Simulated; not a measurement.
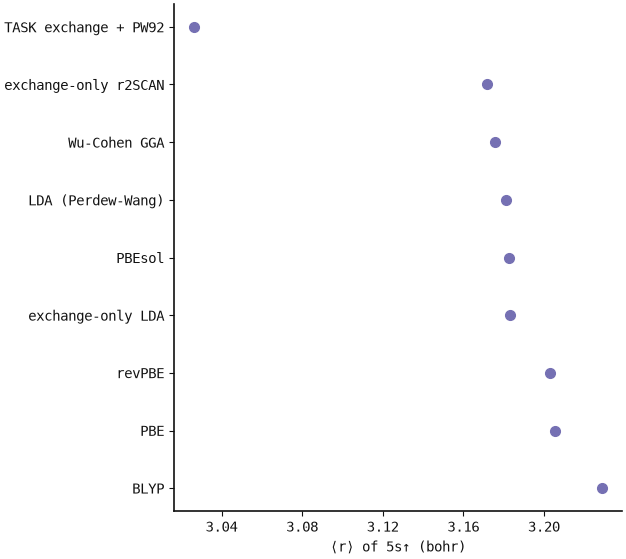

Atomic technetium (Tc); electrons: [Kr] 4d5 5s2 (high spin). All runs are scalar-relativistic, spin-polarised and spherical, computed with the in-house radial solver. The plot shows the mean radius (bohr) of the 5s up orbital by 9 methods.

**Rank the methods.**

The most compact is TASK exchange + PW92 (3.026) and the most diffuse BLYP (3.229), a spread of 6.4 %. In order (bohr): TASK exchange + PW92 (3.026), exchange-only r2SCAN (3.172), Wu-Cohen GGA (3.176), LDA (Perdew-Wang) (3.181), PBEsol (3.183), exchange-only LDA (3.183), revPBE (3.203), PBE (3.206), BLYP (3.229).

Time and hardware: 9 timed runs behind this took 0.18 to 0.3 s of wall time each (median 0.2 s), on one thread (processor not recorded).
